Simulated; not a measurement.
# CaAlBr4: a trial structure relaxed, part 2 of 3

Where does this trial cell of CaAlBr4 go when cell and atoms are let free?

DFT PBE, scalar-relativistic, plane waves, PAW. Earlier steps stand in the parts before.

## Step 3: Final relaxation

The input, input.yaml:

```yaml
crystal:
  lattice:
    - [0.0, 4.47188385, 4.47188385]
    - [4.47188385, 0.0, 4.47188385]
    - [4.47188385, 4.47188385, 0.0]
  atoms:
    - { symbol: Ca, position: [0.5, 0.5, 0.5] }
    - { symbol: Al, position: [0.25, 0.25, 0.25] }
    - { symbol: Br, position: [0.8751439, 0.37456831, 0.8751439] }
    - { symbol: Br, position: [0.8751439, 0.8751439, 0.8751439] }
    - { symbol: Br, position: [0.8751439, 0.8751439, 0.37456831] }
    - { symbol: Br, position: [0.37456831, 0.8751439, 0.8751439] }
basis:
  ecutwfc: 420
kpoints:
  mp_grid: { grid: [8, 8, 8] }
hamiltonian:
  xc: pbe
scf:
  occupations: { method: gaussian, width: 0.1 }
output:
  forces: true
  stress: true
  eigenvalues: true
  write_density: true
  write_potential: true
  elf: true
  volumetric_format: npy
relax:
  adjacent_minimum: "off"
  f_tol: 0.01
  max_steps: 80
  cell: { stress_tol: 0.05 }
```

Launch:

```bash
$ dft run input.yaml --threads 1 --pin off --max-ram 2048MiB --backend cpu --events-out ev --progress --plain --runs-dir out
```

What it wrote:

```text
Warning: RAYON_NUM_THREADS=1 ignored (pool sized by the plan → 1); use --threads N
Engine: dft, aarch64-unknown-linux-gnu
Pseudopotentials: kind: paw
Pseudopotential: Ca, paw, valence charge 10, recommended cutoff 420 eV (normal), Ca.paw
Pseudopotential: Al, paw, valence charge 3, recommended cutoff 420 eV (normal), Al.paw
Pseudopotential: Br, paw, valence charge 7, recommended cutoff 420 eV (normal), Br.paw
Functional definition: PBE
  parameter kappa = 0.804
  parameter beta = 0.06672455060314922
  exchange = pbe_x(kappa = kappa, mu = beta*pi^2/3)
  correlation = pbe_c(beta = beta)
Crystal: 6 atoms, lattice volume = 178.855 Å³
Basis set: ecut = 420 eV, 3479 PW (Γ), exchange–correlation on 90×90×90 points (8 copies of the dense FFT grid, shifted against one another)
Bands: 27, of which v1, the nominal top of the filled ones, is band 21 counted from 1 (20 counted from 0)
Symmetry: 24 space group operations
Space group: F-43m (ITA 216), of the structure as read, at distance tolerance 5.6e-5 Å
k-points: 29 of 512 (time reversal used)
Non-local potential: Ca, projectors of the file, l = 0: 3, l = 1: 2, l = 2: 2
Non-local potential: Al, projectors of the file, l = 0: 2, l = 1: 2, l = 2: 1
Non-local potential: Br, projectors of the file, l = 0: 2, l = 1: 2, l = 2: 2
PAW form: soft (Blöchl's): semilocal exchange-correlation on the pseudo side does not see the compensation charge
PAW one-centre angular grid: Ca, 110 points (default); XC on 64 Gauss nodes
PAW one-centre angular grid: Al, 110 points (default); XC on 64 Gauss nodes
PAW one-centre angular grid: Br, 110 points (default); XC on 64 Gauss nodes
Initial density: superposition of atomic densities (neutral atoms: chi_scale 0, normalization atom), corrected by the library's trained network
Initial wavefunctions: pseudopotential atomic-orbital guess
Functional: x = pbe(κ = 0.804, μ = 0.2195149727645171), c = pbe(β = 0.06672455060314922)
SCF iter   1: F=—  HF=-13487.783339 eV  |F-HF|=—  |Δ(HF+E_count)|=         —  Δρ=8.83e-3  dr2=4.92e-1  ethr=1.77e-3  ⟨swp⟩=7.8  Hψ=4294  notcnv=0
preconditioner: auto → Kerker (q_TF=auto, 2.134 Å⁻¹)  [metal: Δε(μ)=0.025 eV  Ē_g=7.265 eV  σ=0.100 eV  W_gap=0.14  n_scr=26 (ndim 8)  ℏωp=16.0 eV  f_vac=0.000  D(μ)=8.46/eV (n_scr^D=64)]
SCF iter   2: F=—  HF=-13487.714621 eV  |F-HF|=—  |Δ(HF+E_count)|=   6.87e-2  Δρ=4.99e-3  dr2=1.80e-1  ethr=1.20e-3  ⟨swp⟩=1.1  Hψ=1019  notcnv=0  defer=15
SCF iter   3: F=—  HF=-13487.667557 eV  |F-HF|=—  |Δ(HF+E_count)|=   4.71e-2  Δρ=1.27e-3  dr2=8.17e-3  ethr=4.39e-4  ⟨swp⟩=2.4  Hψ=1176  notcnv=0  defer=36
SCF iter   4: F=—  HF=-13487.666052 eV  |F-HF|=—  |Δ(HF+E_count)|=   1.50e-3  Δρ=4.75e-4  dr2=5.67e-4  ethr=1.99e-5  ⟨swp⟩=2.3  Hψ=1129  notcnv=0  defer=36
SCF iter   5: F=—  HF=-13487.666079 eV  |F-HF|=—  |Δ(HF+E_count)|=   2.69e-5  Δρ=9.22e-5  dr2=2.30e-5  ethr=1.38e-6  ⟨swp⟩=2.3  Hψ=1162  notcnv=0  defer=36
SCF iter   6: F=—  HF=-13487.666164 eV  |F-HF|=—  |Δ(HF+E_count)|=   8.46e-5  Δρ=2.80e-5  dr2=2.48e-6  ethr=5.61e-8  ⟨swp⟩=2.0  Hψ=1164  notcnv=0  defer=40
SCF iter   7: F=—  HF=-13487.666165 eV  |F-HF|=—  |Δ(HF+E_count)|=   1.29e-6  Δρ=8.58e-6  dr2=3.77e-7  ethr=6.04e-9  ⟨swp⟩=2.1  Hψ=1107  notcnv=0  defer=40
SCF iter   8: F=-13487.666165 eV  HF=-13487.666165 eV  |F-HF|=2.76e-10  |Δ(HF+E_count)|=   4.32e-8  Δρ=1.81e-6  dr2=1.23e-8  ethr=2.44e-10  ⟨swp⟩=14.3  Hψ=6520  notcnv=0
SCF 1 converged in 8 iterations: F = -13487.666165 eV  dr2 = 1.23e-8
relax step   1: F+E_penalty+E_count = -13487.66616505 eV  Δ(F+E_penalty+E_count) = +0.000e0 eV  max|allowed force component| = 6.420e-2 eV/Å  Δτ_max = 0.0000 Å  P = +1.561 GPa  Ω = 178.855 Å³  (8 SCF iters, dr2 threshold 1.00e-7 eV, accepted)
Crystal: 6 atoms, lattice volume = 186.171 Å³
Basis set: ecut = 420 eV, 3695 PW (Γ), exchange–correlation on 90×90×90 points (8 copies of the dense FFT grid, shifted against one another)
Initial density: handed on by an earlier stage of this run
Initial wavefunctions: those handed on with the density
iter 1 solved again at ethr=9.46e-5 eV; its pass at ethr=3.10e-3 eV (dr2=3.88e-2 eV) is discarded
SCF iter   1: F=—  HF=-13487.723768 eV  |F-HF|=—  |Δ(HF+E_count)|=         —  Δρ=2.03e-3  dr2=3.86e-2  ethr=9.46e-5  ⟨swp⟩=1.0  Hψ=4109  notcnv=0
preconditioner: auto → Kerker (q_TF=auto, 2.120 Å⁻¹)  [metal: Δε(μ)=0.028 eV  Ē_g=6.953 eV  σ=0.100 eV  W_gap=0.16  n_scr=26 (ndim 8)  ℏωp=15.6 eV  f_vac=0.000  D(μ)=8.75/eV (n_scr^D=64)]
SCF iter   2: F=—  HF=-13487.717066 eV  |F-HF|=—  |Δ(HF+E_count)|=   6.70e-3  Δρ=1.24e-3  dr2=1.59e-2  ethr=9.42e-5  ⟨swp⟩=1.0  Hψ=783  notcnv=0
SCF iter   3: F=—  HF=-13487.712568 eV  |F-HF|=—  |Δ(HF+E_count)|=   4.50e-3  Δρ=3.74e-4  dr2=4.67e-4  ethr=3.87e-5  ⟨swp⟩=2.7  Hψ=1304  notcnv=0
SCF iter   4: F=—  HF=-13487.712545 eV  |F-HF|=—  |Δ(HF+E_count)|=   2.27e-5  Δρ=9.30e-5  dr2=5.71e-5  ethr=1.14e-6  ⟨swp⟩=2.2  Hψ=1297  notcnv=0
SCF iter   5: F=—  HF=-13487.712541 eV  |F-HF|=—  |Δ(HF+E_count)|=   4.28e-6  Δρ=2.92e-5  dr2=5.08e-6  ethr=1.39e-7  ⟨swp⟩=2.1  Hψ=1143  notcnv=0
SCF iter   6: F=-13487.712541 eV  HF=-13487.712541 eV  |F-HF|=1.55e-7  |Δ(HF+E_count)|=   2.66e-7  Δρ=7.51e-6  dr2=3.73e-7  ethr=1.46e-9  ⟨swp⟩=12.8  Hψ=6543  notcnv=0
SCF 2 converged in 6 iterations: F = -13487.712541 eV  dr2 = 3.73e-7
relax step   2: F+E_penalty+E_count = -13487.71254083 eV  Δ(F+E_penalty+E_count) = -4.638e-2 eV  max|allowed force component| = 3.832e-2 eV/Å  Δτ_max = 0.0143 Å  P = +0.483 GPa  Ω = 186.171 Å³  energy of the carried Pulay correction = -4.602e-4 eV  (6 SCF iters, dr2 threshold 6.00e-7 eV, accepted)
Crystal: 6 atoms, lattice volume = 190.087 Å³
Basis set: ecut = 420 eV, 3719 PW (Γ), exchange–correlation on 90×90×90 points (8 copies of the dense FFT grid, shifted against one another)
iter 1 solved again at ethr=2.60e-5 eV; its pass at ethr=3.10e-3 eV (dr2=1.07e-2 eV) is discarded
SCF iter   1: F=—  HF=-13487.721432 eV  |F-HF|=—  |Δ(HF+E_count)|=         —  Δρ=1.09e-3  dr2=1.12e-2  ethr=2.60e-5  ⟨swp⟩=2.3  Hψ=3841  notcnv=0
preconditioner: auto → Kerker (q_TF=auto, 2.113 Å⁻¹)  [metal: Δε(μ)=0.028 eV  Ē_g=6.797 eV  σ=0.100 eV  W_gap=0.15  n_scr=26 (ndim 8)  ℏωp=15.5 eV  f_vac=0.000  D(μ)=8.99/eV (n_scr^D=64)]
SCF iter   2: F=—  HF=-13487.719567 eV  |F-HF|=—  |Δ(HF+E_count)|=   1.86e-3  Δρ=6.53e-4  dr2=4.44e-3  ethr=2.60e-5  ⟨swp⟩=1.0  Hψ=783  notcnv=0
SCF iter   3: F=—  HF=-13487.718345 eV  |F-HF|=—  |Δ(HF+E_count)|=   1.22e-3  Δρ=1.82e-4  dr2=1.31e-4  ethr=1.08e-5  ⟨swp⟩=2.3  Hψ=1124  notcnv=0
SCF iter   4: F=—  HF=-13487.718385 eV  |F-HF|=—  |Δ(HF+E_count)|=   4.02e-5  Δρ=4.51e-5  dr2=9.16e-6  ethr=3.21e-7  ⟨swp⟩=2.2  Hψ=1333  notcnv=0
SCF iter   5: F=—  HF=-13487.718386 eV  |F-HF|=—  |Δ(HF+E_count)|=   9.12e-7  Δρ=1.15e-5  dr2=6.12e-7  ethr=2.23e-8  ⟨swp⟩=2.3  Hψ=1245  notcnv=0
SCF iter   6: F=-13487.718386 eV  HF=-13487.718386 eV  |F-HF|=2.90e-8  |Δ(HF+E_count)|=   1.97e-7  Δρ=3.15e-6  dr2=6.99e-8  ethr=1.42e-9  ⟨swp⟩=11.1  Hψ=6169  notcnv=0
SCF 3 converged in 6 iterations: F = -13487.718386 eV  dr2 = 6.99e-8
relax step   3: F+E_penalty+E_count = -13487.71838636 eV  Δ(F+E_penalty+E_count) = -5.846e-3 eV  max|allowed force component| = 2.412e-2 eV/Å  Δτ_max = 0.0093 Å  P = -0.010 GPa  Ω = 190.087 Å³  energy of the carried Pulay correction = -6.990e-4 eV  (6 SCF iters, dr2 threshold 5.84e-7 eV, accepted)
Crystal: 6 atoms, lattice volume = 190.018 Å³
iter 1 solved again at ethr=2.16e-7 eV; its pass at ethr=3.10e-3 eV (dr2=8.85e-5 eV) is discarded
SCF iter   1: F=—  HF=-13487.718658 eV  |F-HF|=—  |Δ(HF+E_count)|=         —  Δρ=1.00e-4  dr2=8.36e-5  ethr=2.16e-7  ⟨swp⟩=2.8  Hψ=3689  notcnv=0
preconditioner: auto → Kerker (q_TF=auto, 2.113 Å⁻¹)  [metal: Δε(μ)=0.028 eV  Ē_g=6.722 eV  σ=0.100 eV  W_gap=0.16  n_scr=26 (ndim 8)  ℏωp=15.5 eV  f_vac=0.000  D(μ)=8.99/eV (n_scr^D=64)]
SCF iter   2: F=—  HF=-13487.718644 eV  |F-HF|=—  |Δ(HF+E_count)|=   1.40e-5  Δρ=6.37e-5  dr2=3.53e-5  ethr=2.04e-7  ⟨swp⟩=1.0  Hψ=783  notcnv=0
SCF iter   3: F=—  HF=-13487.718712 eV  |F-HF|=—  |Δ(HF+E_count)|=   6.86e-5  Δρ=1.51e-5  dr2=9.01e-7  ethr=8.61e-8  ⟨swp⟩=2.0  Hψ=1128  notcnv=0
iter 4 did not close the SCF: its close was put off for the readings that it lacked (scf_convergence_deferred on its scf_iter line)
SCF iter   4: F=-13487.718712 eV  HF=-13487.718712 eV  |F-HF|=1.85e-8  |Δ(HF+E_count)|=   9.27e-8  Δρ=3.70e-6  dr2=2.53e-8  ethr=2.20e-9  ⟨swp⟩=2.0  Hψ=1137  notcnv=0
iter 5 did not close the SCF: its close was put off for the readings that it lacked (scf_convergence_deferred on its scf_iter line)
SCF iter   5: F=-13487.718712 eV  HF=-13487.718712 eV  |F-HF|=1.23e-9  |Δ(HF+E_count)|=   2.32e-8  Δρ=7.57e-7  dr2=1.88e-9  ethr=6.18e-11  ⟨swp⟩=2.1  Hψ=1186  notcnv=0
SCF iter   6: F=-13487.718712 eV  HF=-13487.718712 eV  |F-HF|=1.09e-11  |Δ(HF+E_count)|=   1.59e-9  Δρ=2.26e-7  dr2=2.36e-10  ethr=4.59e-12  ⟨swp⟩=5.6  Hψ=4357  notcnv=0
SCF 4 converged in 6 iterations: F = -13487.718712 eV  dr2 = 2.36e-10
relax step   4: F+E_penalty+E_count = -13487.71871226 eV  Δ(F+E_penalty+E_count) = -3.259e-4 eV  max|allowed force component| = 4.614e-4 eV/Å  Δτ_max = 0.0037 Å  P = -0.002 GPa  Ω = 190.018 Å³  energy of the carried Pulay correction = -6.949e-4 eV  (6 SCF iters, dr2 threshold 3.64e-8 eV, accepted)
Initial wavefunctions: pseudopotential atomic-orbital guess (no wavefunctions were taken with the density)
iter 1 solved again at ethr=2.72e-5 eV; its pass at ethr=3.10e-3 eV (dr2=1.12e-2 eV) is discarded
SCF iter   1: F=—  HF=-13487.719189 eV  |F-HF|=—  |Δ(HF+E_count)|=         —  Δρ=3.65e-5  dr2=3.64e-7  ethr=2.72e-5  ⟨swp⟩=2.3  Hψ=5648  notcnv=0
eigensolver tolerance schedule: the retry pair's looser diagonalisation over-reported the residual by 30698.14 of it (diagonalisation noise at an unbounded share of the residual, at the tolerance the schedule requests for it); recorded, not acted on — ethr = c·dr2/N_el stays at c = 1.0e-1
preconditioner: auto → Kerker (q_TF=auto, 2.113 Å⁻¹)  [metal: Δε(μ)=0.028 eV  Ē_g=6.724 eV  σ=0.100 eV  W_gap=0.16  n_scr=26 (ndim 8)  ℏωp=15.5 eV  f_vac=0.000  D(μ)=8.99/eV (n_scr^D=64)]
SCF iter   2: F=—  HF=-13487.719308 eV  |F-HF|=—  |Δ(HF+E_count)|=   1.18e-4  Δρ=1.92e-5  dr2=1.35e-7  ethr=8.87e-10  ⟨swp⟩=4.1  Hψ=2313  notcnv=0
SCF iter   3: F=—  HF=-13487.719308 eV  |F-HF|=—  |Δ(HF+E_count)|=   6.24e-7  Δρ=4.76e-6  dr2=8.02e-9  ethr=3.30e-10  ⟨swp⟩=2.0  Hψ=1375  notcnv=0
SCF iter   4: F=—  HF=-13487.719308 eV  |F-HF|=—  |Δ(HF+E_count)|=   3.61e-8  Δρ=8.75e-7  dr2=2.27e-9  ethr=1.96e-11  ⟨swp⟩=2.0  Hψ=1373  notcnv=0
SCF iter   5: F=—  HF=-13487.719308 eV  |F-HF|=—  |Δ(HF+E_count)|=  5.35e-10  Δρ=1.38e-7  dr2=1.28e-10  ethr=5.53e-12  ⟨swp⟩=2.7  Hψ=1292  notcnv=0
SCF iter   6: F=-13487.719308 eV  HF=-13487.719308 eV  |F-HF|=1.09e-11  |Δ(HF+E_count)|=  2.55e-11  Δρ=8.82e-8  dr2=2.09e-11  ethr=1.00e-12  ⟨swp⟩=7.7  Hψ=4279  notcnv=0
SCF 5 converged in 6 iterations: F = -13487.719308 eV  dr2 = 2.09e-11
relax step   5: F+E_penalty+E_count = -13487.71930828 eV  Δ(F+E_penalty+E_count) = -5.960e-4 eV  max|allowed force component| = 4.622e-4 eV/Å  Δτ_max = 0.0000 Å  P = -0.004 GPa  Ω = 190.018 Å³  stress off target by 4.11e-3 GPa  SCF on the basis re-selected at this cell (its energy is not comparable with the rows above)  (6 SCF iters)
basis re-selected at this cell: Δ(F+E_penalty+E_count) = -5.960e-4 eV, ΔP = -0.003 GPa vs the last step (what re-selecting the basis moved, of the pressure what is left beyond the Pulay correction that the steps carried, after the strain that the cell walked since its last selection, with what the two solves' SCF thresholds leave and, on support functions, any second-order correction that the steps lacked; it is no measure of the basis error at this ecutwfc). This SCF's stress stands 4.11e-3 GPa from its target on what of the cell is left free (relax.cell.stress_tol is 5.00e-2 GPa) and its largest allowed force component is 4.62e-4 eV/Å (relax.f_tol is 1.00e-2 eV/Å): within both
SCF converged after 6 iterations
Free energy (F): -13487.719308 eV
Harris-Foulkes:  -13487.719308 eV  (|F-HF|=1.09e-11)
Internal energy: -13487.674346 eV  (E = F + TS)
E sigma→0 (E₀):  -13487.696827 eV
Entropy (-TS):   -0.044962 eV (-7.494 meV/atom)
Fermi energy:    4.301454 eV
--- Per-component energies (eV) ---
  E_band       = -237.273151
  E_kinetic    = 821.064260
  E_local      = -1775.716867  (includes V_loc(G=0)·N_el)
  E_nonlocal   = 356.326224
  E_hartree    = 539.935097
  E_xc         = -1227.154654
  E_vxc        = -604.202056  (∫ρ·V_xc dr)
  E_paw        = -10312.109575  (= ΣΔE_a)
  E_vpaw       = -114.614988  (= ΣTr[D̂ρ^β])
  E_aug_tail   = -0.000007  (compensation charges beyond the density's cutoff)
  E_ewald      = -1890.018825
  E_smearing   = -0.044962  (= −TS)
  E_closure    = -0.000000  (closes the sum)
  Σ components = -13487.719308   (vs F -13487.719308, Δ=0.00e0)
--- Forces (eV/Å), atoms counted from 1 ---
  atom   1  Ca    -0.00000000     0.00000000     0.00000000
  atom   2  Al     0.00000000    -0.00000000    -0.00000000
  atom   3  Br     0.00046215    -0.00046215     0.00046215
  atom   4  Br    -0.00046215    -0.00046215    -0.00046215
  atom   5  Br     0.00046215     0.00046215    -0.00046215
  atom   6  Br    -0.00046215     0.00046215     0.00046215
  max |Σ_I F_I| component: 9.51e-17 eV/Å
--- Stress (GPa, compression-positive) ---
       -0.004113      -0.000000      -0.000000
        0.000000      -0.004113      -0.000000
       -0.000000      -0.000000      -0.004113
  P = ⅓ Tr σ = -0.0041 GPa (-0.041 kbar)
--- Band table (eV; the first three rows and the last of 29) ---
  k-point 0: bands = ["-39.4401", "-20.3476", "-20.3476", "-20.3476", "-10.9096", "-9.5947", "-9.5947", "-9.5947", "-0.8555", "-0.0104", "0.2015", "0.2015", "0.2015", "0.9473", "0.9473", "3.6014", "3.6014", "3.6014", "4.4163", "4.4163", "4.4163", "4.9590", "4.9590", "4.9590", "6.0981", "6.4383", "6.4383"]
  k-point 1: bands = ["-39.4401", "-20.3476", "-20.3476", "-20.3476", "-10.8784", "-9.6427", "-9.5961", "-9.5961", "-0.7647", "-0.2764", "0.2559", "0.2559", "0.5536", "0.9589", "0.9589", "3.4445", "3.4445", "3.6040", "4.1849", "4.4030", "4.4030", "4.6713", "5.0189", "5.0189", "6.3010", "6.4250", "6.4250"]
  k-point 2: bands = ["-39.4401", "-20.3478", "-20.3476", "-20.3476", "-10.7919", "-9.7689", "-9.5996", "-9.5996", "-0.6804", "-0.3426", "0.3752", "0.3752", "0.9994", "1.0425", "1.0425", "3.0133", "3.0133", "3.5539", "3.6102", "4.3925", "4.3925", "4.4235", "5.1856", "5.1856", "6.3720", "6.3763", "6.3763"]
  k-point 28: bands = ["-39.4401", "-20.3478", "-20.3478", "-20.3477", "-10.3373", "-10.2960", "-9.6170", "-9.6160", "-0.8068", "0.3462", "0.5437", "0.6043", "1.6944", "1.7076", "1.7122", "1.7836", "2.1078", "2.8347", "2.8977", "3.8861", "3.9275", "4.9608", "5.5896", "5.7456", "6.1131", "6.3314", "6.3319"]
--- Relaxed structure (4 steps of the walk, 4 accepted, 1 SCFs on fresh bases) ---
  F+E_penalty+E_count = -13487.71930828 eV   max|allowed force component| = 4.622e-4 eV/Å   (the final SCF, on the basis selected at the relaxed cell)
  cell:  # Å, volume = 190.0180 Å³
    - [3.0572232197373542e-33, 4.563046933729652, 4.563046933729652]
    - [4.563046933729652, 5.6049092361851485e-34, 4.563046933729652]
    - [4.563046933729652, 4.563046933729652, -3.210084380724222e-33]
  atoms:
    - { symbol: Ca, position: [0.5, 0.5, 0.5] }
    - { symbol: Al, position: [0.25, 0.25, 0.25] }
    - { symbol: Br, position: [0.8745851710379317, 0.3762444868862046, 0.8745851710379317] }
    - { symbol: Br, position: [0.8745851710379317, 0.8745851710379317, 0.8745851710379317] }
    - { symbol: Br, position: [0.8745851710379317, 0.8745851710379317, 0.3762444868862046] }
    - { symbol: Br, position: [0.3762444868862046, 0.8745851710379317, 0.8745851710379317] }
```

It took 60 s on 1 thread of Arm Neoverse V2, shared host; peak memory 0.44 GiB.

Relaxation path:

| step | E - E(step 1) (eV/cell) | largest force component (eV/Å) | pressure (GPa) | volume (Å³) |
| --- | --- | --- | --- | --- |
| 1 | 0.0000 | 0.0642 | 1.56 | 178.86 |
| 2 | -0.0464 | 0.0383 | 0.48 | 186.17 |
| 3 | -0.0522 | 0.0241 | -0.01 | 190.09 |
| 4 | -0.0525 | 0.0005 | 0.00 | 190.02 |
| 5 | -0.0531 | 0.0005 | 0.00 | 190.02 |

Step 1 is the start. Step 5 repeats the geometry before it on a plane-wave basis chosen anew for that cell, so its energy need not be comparable with the rows above.

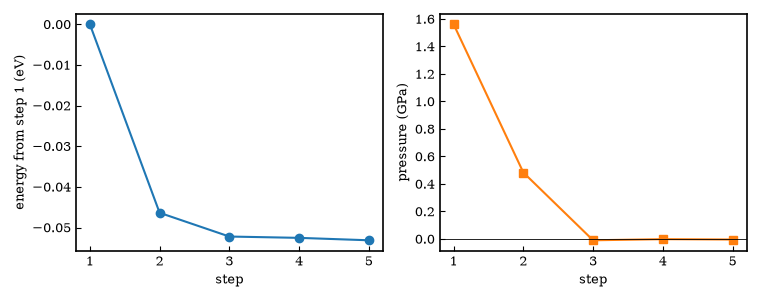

Energy and pressure along the relaxation.

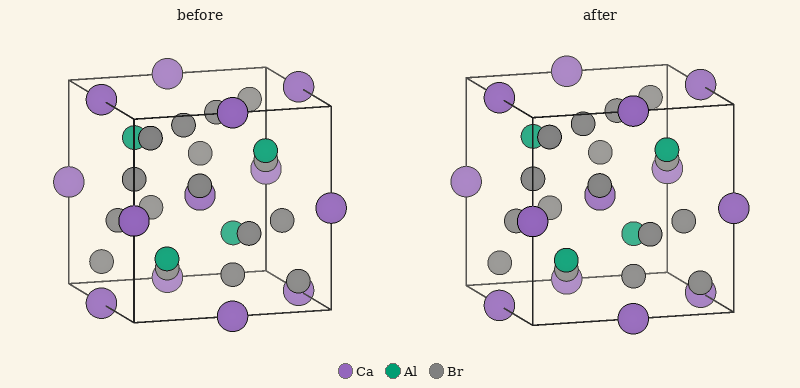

Before and after, at one scale.

Lengths and angles in the start's conventional setting:

|  | before | after | change |
| --- | --- | --- | --- |
| a (Å) | 8.944 | 9.126 | +2.0 % |
| b (Å) | 8.944 | 9.126 | +2.0 % |
| c (Å) | 8.944 | 9.126 | +2.0 % |
| volume (Å³/atom) | 29.81 | 31.67 | +6.2 % |
| shortest distance (Å) | 3.158 | 3.216 | +1.8 % |
| space group (0.01 Å) | F-43m | F-43m | same |

The run keeps the 24 symmetry operations of the start, so it could not have lowered the symmetry.

The maps below are laid out on this run's own conventional cell (a, b, c = 9.126, 9.126, 9.126 Å).

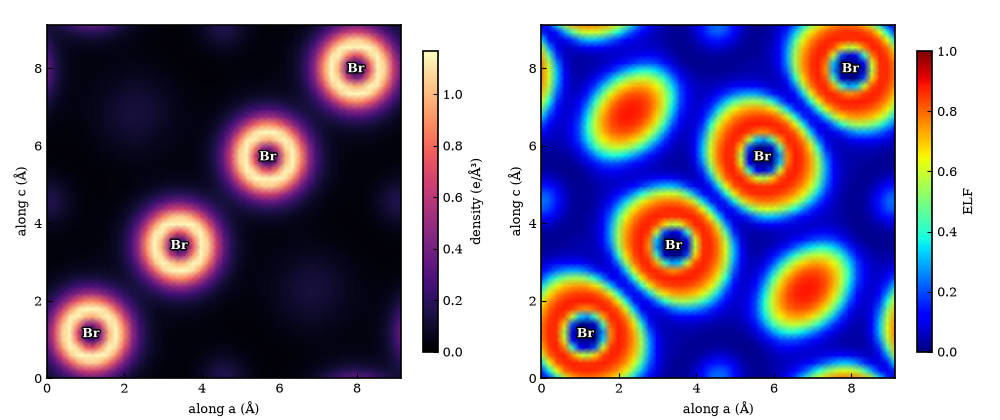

Density (left) and ELF (right) in a lattice plane of the grid's cell (edges 9.13 and 9.13 Å, at 0.125 of the third edge), which holds Br. Only atoms in the plane are labelled. Both are smooth fields of the valence electrons: close to the nuclei they are not physical.

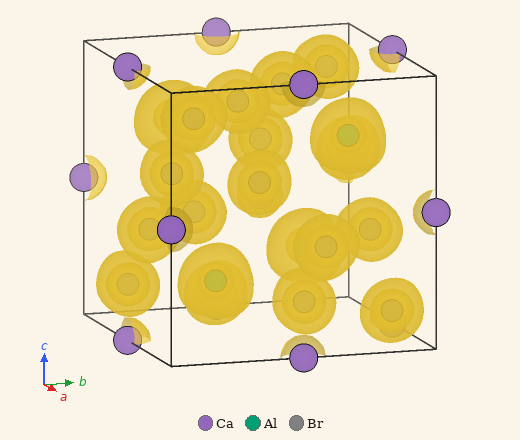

Surface of ELF = 0.83, drawn in one cell.

Maxima of ELF outside the ion cores: 0.96 in the shell around Al, 1.0 Å from Al; 0.89 in the shell around Br, 0.8 Å from Br.

[end of part 2 of 3]
